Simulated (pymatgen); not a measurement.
# Replacing S by Te in MnS₂: what the powder lines tell

Hauerite (MnS₂), cubic, space group Pa3̄ (No. 205); a = 6.097 Å. Kinematic patterns for neutrons of 1.909 Å, with 40 % of the S atoms replaced at random by Te. Each pattern is scaled to its strongest line.

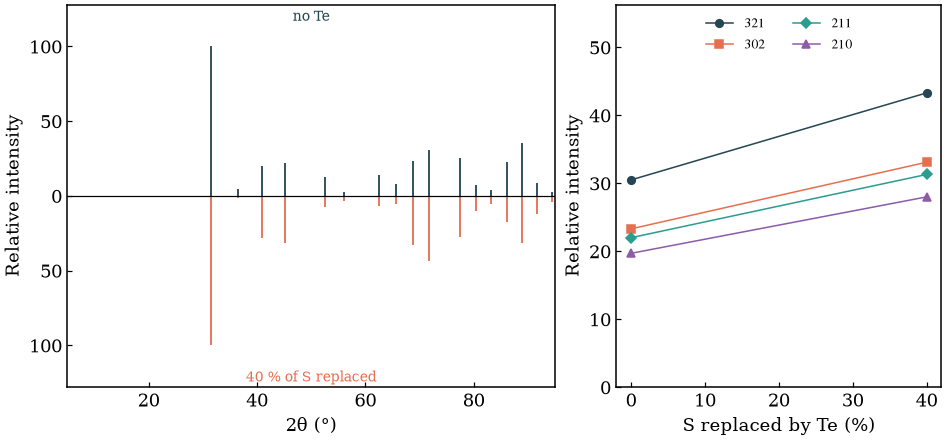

(321) at 71.71° changes most, from 30 % of the strongest line to 43 %. The cell was kept fixed, so the lines stay where they are; in a real solid solution the lattice constants would change too and shift them.

Values given without a source come from calculations.

Wall times of the underlying runs (pymatgen, neutron powder pattern, MnS2): 2 runs, 1.3 s each, on 1 thread of Arm Neoverse V2, shared host.
